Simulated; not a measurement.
# Single-point calculation of In₂Ag

System: In₂Ag (I4/mcm, 6 atoms in the cell).
Method: DFT PBEsol, scalar-relativistic, plane waves, PAW, no spin polarisation.

The structure derives from an entry of the Crystallography Open Database. It belongs to a series of runs on one base structure; here: the database's cell and atoms. Figures and captions count atoms from 1; the log counts them from 0 in places.

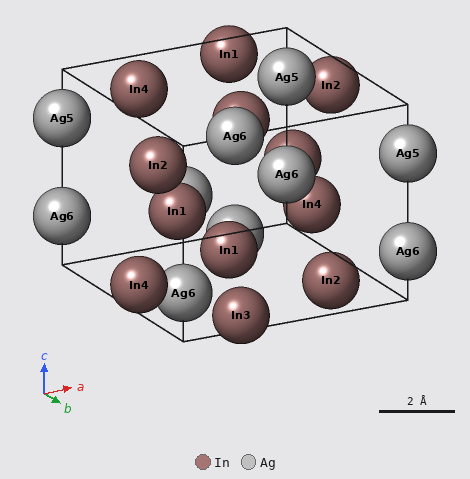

The structure (spheres-only view of the cell 2 times as large as that of the calculation, set on its symmetry axes, seen at an oblique angle; atoms are numbered from 1 in the order of the input). An atom can appear more than once, as a periodic image.

### Input
```yaml
crystal:
  lattice:
    - [-3.4345, 3.4345, 2.802]
    - [3.4345, -3.4345, 2.802]
    - [3.4345, 3.4345, -2.802]
  atoms:
    - { symbol: In, position: [0.158, 0.658, 0.816] }
    - { symbol: In, position: [0.658, 0.842, 0.5] }
    - { symbol: In, position: [0.842, 0.342, 0.184] }
    - { symbol: In, position: [0.342, 0.158, 0.5] }
    - { symbol: Ag, position: [0.75, 0.75, 0.0] }
    - { symbol: Ag, position: [0.25, 0.25, 0.0] }
basis:
  ecutwfc: 420
kpoints:
  mp_grid: { grid: [8, 8, 8] }
hamiltonian:
  xc: pbesol
scf:
  occupations: { method: gaussian, width: 0.1 }
output:
  forces: true
  stress: true
  eigenvalues: true
  populations: true
```

Machine: 1 thread of AMD EPYC (Zen 5), 16 GiB of memory available, shared host.

Launched with:
```bash
dft run input.yaml --threads 1 --pin off --max-ram 2560MiB --backend cpu --events-out ev --progress --plain --runs-dir out
```

### What the program printed
```
Engine: dft, x86_64-unknown-linux-gnu
Pseudopotentials: kind: paw
Pseudopotential: In, paw, valence charge 13, recommended cutoff 420 eV (normal), In.paw
Pseudopotential: Ag, paw, valence charge 19, recommended cutoff 420 eV (normal), Ag.paw
Functional definition: PBEsol
  exchange = pbesol_x
  correlation = pbesol_c
Crystal: 6 atoms, lattice volume = 132.207 Å³
Basis set: ecut = 420 eV, 2605 PW (Γ), exchange–correlation on 80×80×80 points (8 copies of the dense FFT grid, shifted against one another)
Bands: 54, of which v1, the nominal top of the filled ones, is band 45 counted from 1 (44 counted from 0)
Symmetry: 16 space group operations
Space group: I4/mcm (ITA 140), of the structure as read, at distance tolerance 5.1e-5 Å
k-points: 59 of 512
Non-local potential: In, projectors of the file, l = 0: 2, l = 1: 2, l = 2: 2, l = 3: 2
Non-local potential: Ag, projectors of the file, l = 0: 3, l = 1: 2, l = 2: 2, l = 3: 1
PAW form: soft (Blöchl's): semilocal exchange-correlation on the pseudo side does not see the compensation charge
PAW frozen core: In, regenerated for the run's functional, and the local potential with it (the file was generated under x = pbe(κ = 0.804, μ = 0.2195149727645171), c = pbe(β = 0.06672455060314922))
PAW frozen core: Ag, regenerated for the run's functional, and the local potential with it (the file was generated under x = pbe(κ = 0.804, μ = 0.2195149727645171), c = pbe(β = 0.06672455060314922))
PAW one-centre angular grid: In, 590 points (default); XC on 64 Gauss nodes
PAW one-centre angular grid: Ag, 590 points (default); XC on 64 Gauss nodes
Initial density: superposition of atomic densities (neutral atoms: chi_scale 0, normalization atom), corrected by the library's trained network
Initial wavefunctions: pseudopotential atomic-orbital guess
Functional: x = pbesol(κ = 0.804, μ = 0.12345679012345678), c = pbesol(β = 0.046)
SCF iter   1: F=—  HF=-37146.436632 eV  |F-HF|=—  |Δ(HF+E_count)|=         —  Δρ=5.67e-3  dr2=3.78e-2  ethr=1.77e-3  ⟨swp⟩=6.8  Hψ=12028  notcnv=0  defer=18
preconditioner: auto → Kerker (q_TF=auto, 2.559 Å⁻¹)  [metal: Δε(μ)=0.013 eV  Ē_g=13.442 eV  σ=0.100 eV  W_gap=0.08  n_scr=34 (ndim 8)  ℏωp=27.8 eV  f_vac=0.000  D(μ)=3.95/eV (n_scr^D=18)]
SCF iter   2: F=—  HF=-37146.424725 eV  |F-HF|=—  |Δ(HF+E_count)|=   1.19e-2  Δρ=1.61e-3  dr2=3.31e-3  ethr=4.19e-5  ⟨swp⟩=3.0  Hψ=7001  notcnv=0  defer=30
SCF iter   3: F=—  HF=-37146.423721 eV  |F-HF|=—  |Δ(HF+E_count)|=   1.00e-3  Δρ=6.64e-4  dr2=6.87e-4  ethr=3.67e-6  ⟨swp⟩=2.0  Hψ=4194  notcnv=0  defer=30
SCF iter   4: F=—  HF=-37146.423562 eV  |F-HF|=—  |Δ(HF+E_count)|=   1.59e-4  Δρ=1.92e-4  dr2=1.08e-4  ethr=7.63e-7  ⟨swp⟩=2.8  Hψ=5242  notcnv=0  defer=30
SCF iter   5: F=—  HF=-37146.423532 eV  |F-HF|=—  |Δ(HF+E_count)|=   2.98e-5  Δρ=5.41e-5  dr2=6.28e-6  ethr=1.20e-7  ⟨swp⟩=2.2  Hψ=3870  notcnv=0  defer=30
SCF iter   6: F=—  HF=-37146.423536 eV  |F-HF|=—  |Δ(HF+E_count)|=   3.38e-6  Δρ=1.16e-5  dr2=2.03e-7  ethr=6.98e-9  ⟨swp⟩=2.1  Hψ=4172  notcnv=0  defer=30
SCF iter   7: F=-37146.423536 eV  HF=-37146.423536 eV  |F-HF|=2.20e-8  |Δ(HF+E_count)|=   4.53e-8  Δρ=3.94e-6  dr2=3.23e-8  ethr=1.11e-10  ⟨swp⟩=8.6  Hψ=12642  notcnv=0
SCF 1 converged in 7 iterations: F = -37146.423536 eV  dr2 = 3.23e-8
  greatest PAW one-centre occupation: 1.001 electrons in one spin orbital (limit 2), on the Ag atom at site 5 (counted from 0), in its partial waves of l = 0
SCF converged after 7 iterations
Free energy (F): -37146.423536 eV
Harris-Foulkes:  -37146.423536 eV  (|F-HF|=2.20e-8)
Internal energy: -37146.403913 eV  (E = F + TS)
E sigma→0 (E₀):  -37146.413724 eV
Entropy (-TS):   -0.019623 eV (-3.270 meV/atom)
Fermi energy:    12.656819 eV
--- Per-component energies (eV) ---
  E_band       = -640.768546
  E_kinetic    = 2024.163323
  E_local      = -9962.802001  (includes V_loc(G=0)·N_el)
  E_nonlocal   = 1633.974967
  E_hartree    = 4278.353420
  E_xc         = -1224.113757
  E_vxc        = -871.571950  (∫ρ·V_xc dr)
  E_paw        = -23997.467756  (= ΣΔE_a)
  E_vpaw       = -2021.222821  (= ΣTr[D̂ρ^β])
  E_aug_tail   = 0.000685  (compensation charges beyond the density's cutoff)
  E_ewald      = -9900.101883
  E_core_change = 1.589088  (= ΣΔE_core)
  E_smearing   = -0.019623  (= −TS)
  E_closure    = 0.000000  (closes the sum)
  Σ components = -37146.423536   (vs F -37146.423536, Δ=0.00e0)
--- Forces (eV/Å), atoms counted from 1 ---
  atom   1  In    -0.09983362    -0.09983362     0.00000000
  atom   2  In     0.09983362    -0.09983362    -0.00000000
  atom   3  In     0.09983362     0.09983362    -0.00000000
  atom   4  In    -0.09983362     0.09983362     0.00000000
  atom   5  Ag    -0.00000000     0.00000000    -0.00000000
  atom   6  Ag     0.00000000    -0.00000000     0.00000000
  max |Σ_I F_I| component: 5.20e-17 eV/Å
--- Stress (GPa, compression-positive) ---
       -1.015975       0.000000       0.000000
        0.000000      -1.015975      -0.000000
        0.000000      -0.000000      -0.013042
  P = ⅓ Tr σ = -0.6817 GPa (-6.817 kbar)
--- Band table (eV; the first three rows and the last of 59) ---
  k-point 0: bands = ["-79.9802", "-79.9713", "-43.5226", "-43.4803", "-43.4803", "-43.4693", "-43.4693", "-43.4003", "-1.9760", "-1.9257", "-1.9057", "-1.9057", "-1.8862", "-1.8621", "-1.8576", "-1.8119", "-1.8119", "-1.8018", "-1.7514", "-1.7514", "-1.7413", "-1.7219", "-1.6859", "-1.6859", "-1.6535", "-1.6535", "-1.6396", "-1.6246", "3.0792", "6.3915", "6.3978", "6.4185", "6.4185", "7.2868", "7.5074", "7.7512", "8.2751", "8.2751", "8.4806", "10.0849", "10.0849", "10.4930", "11.3375", "11.7451", "12.0455", "12.0455", "12.2624", "12.8920", "12.8920", "13.5575", "15.0226", "17.8196", "17.9446", "18.0919"]
  k-point 1: bands = ["-79.9802", "-79.9713", "-43.5226", "-43.4803", "-43.4803", "-43.4693", "-43.4693", "-43.4003", "-1.9679", "-1.9601", "-1.8977", "-1.8973", "-1.8884", "-1.8675", "-1.8482", "-1.8150", "-1.8106", "-1.7934", "-1.7661", "-1.7541", "-1.7459", "-1.7100", "-1.6863", "-1.6786", "-1.6570", "-1.6537", "-1.6329", "-1.6207", "3.1884", "6.3540", "6.3960", "6.4255", "6.4571", "7.2625", "7.5284", "7.7232", "8.2698", "8.2753", "8.4286", "9.0782", "10.1762", "10.5412", "11.2893", "11.6726", "11.7073", "12.0930", "12.9687", "13.1918", "13.5122", "14.1079", "15.2710", "16.5755", "16.6287", "19.4839"]
  k-point 2: bands = ["-79.9802", "-79.9713", "-43.5226", "-43.4804", "-43.4803", "-43.4693", "-43.4693", "-43.4003", "-1.9898", "-1.9454", "-1.9238", "-1.8990", "-1.8806", "-1.8804", "-1.8302", "-1.8247", "-1.7972", "-1.7893", "-1.7823", "-1.7688", "-1.7292", "-1.6943", "-1.6915", "-1.6852", "-1.6674", "-1.6352", "-1.6232", "-1.6092", "3.5151", "6.1778", "6.3590", "6.4327", "6.5590", "7.2063", "7.5825", "7.6449", "7.9983", "8.2559", "8.2735", "8.3324", "10.1762", "10.4566", "11.0083", "11.1257", "11.7835", "12.1834", "13.6821", "14.2356", "14.5878", "15.1933", "15.7734", "15.9125", "16.0001", "20.1708"]
  k-point 58: bands = ["-79.9802", "-79.9713", "-43.5227", "-43.4804", "-43.4804", "-43.4693", "-43.4693", "-43.4003", "-1.9864", "-1.9852", "-1.9706", "-1.8734", "-1.8639", "-1.8639", "-1.8310", "-1.8310", "-1.8180", "-1.8180", "-1.8160", "-1.7695", "-1.7639", "-1.7038", "-1.6907", "-1.6588", "-1.5979", "-1.5979", "-1.5943", "-1.5943", "5.7792", "6.1180", "6.3914", "6.3914", "6.7502", "6.7502", "7.4104", "7.4473", "7.5067", "7.7228", "7.7774", "8.0276", "8.2410", "8.2410", "8.6274", "10.5675", "14.5284", "15.1135", "16.1200", "16.1305", "16.1305", "16.2946", "16.2946", "17.9554", "19.0202", "19.0202"]
--- Löwdin populations: 6 sites ---
  site symbol       q [e]
     0     In     13.2684
     1     In     13.2684
     2     In     13.2684
     3     In     13.2684
     4     Ag     18.3453
     5     Ag     18.3453
  spilling = 0.002619 (of n_electrons = 90.000000)
```

### File populations.tsv
```
# site	symbol	l	j	q
# orbitals = lowdin
# n_electrons = 90.000000
# spilling = 0.002619
0	In	0_5S	-	1.325345
0	In	1_5P	-	1.955595
0	In	2_4D	-	9.987507
1	In	0_5S	-	1.325345
1	In	1_5P	-	1.955595
1	In	2_4D	-	9.987507
2	In	0_5S	-	1.325345
2	In	1_5P	-	1.955595
2	In	2_4D	-	9.987507
3	In	0_5S	-	1.325345
3	In	1_5P	-	1.955595
3	In	2_4D	-	9.987507
4	Ag	0_4S	-	1.974494
4	Ag	0_5S	-	0.631390
4	Ag	1_4P	-	5.992369
4	Ag	2_4D	-	9.747001
5	Ag	0_4S	-	1.974494
5	Ag	0_5S	-	0.631390
5	Ag	1_4P	-	5.992369
5	Ag	2_4D	-	9.747001
```

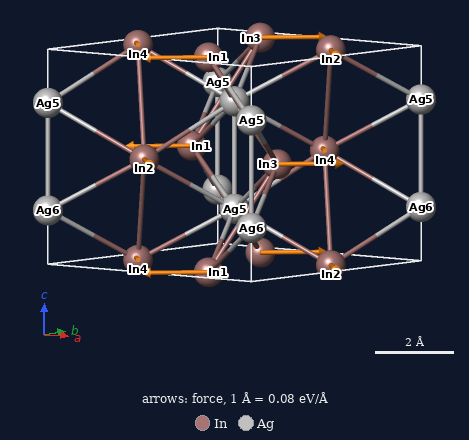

Forces on the atoms as orange arrows (ball-and-stick view of the cell 2 times as large as that of the calculation, set on its symmetry axes, seen at an oblique angle; atoms are numbered from 1 in the order of the input). The largest act on all 4 In atoms (0.14 eV/Å). The geometry is not a stationary point of this energy.

### Summary

```json
{"quantity": "outcome", "value": "converged"}
{"quantity": "space group (tolerance 0.01 Å)", "value": "I4/mcm (140)"}
{"quantity": "electrons treated", "value": "90"}
{"quantity": "free energy", "value": "−37146.4235 eV"}
{"quantity": "Fermi energy", "value": "12.657 eV"}
{"quantity": "gap on the k-point mesh", "value": "none (metallic)"}
{"quantity": "pressure", "value": "−0.68 GPa"}
{"quantity": "largest force (length of the vector)", "value": "0.141 eV/Å"}
{"quantity": "wall time", "value": "8.6 s"}
{"quantity": "peak memory", "value": "0.6 GiB"}
```
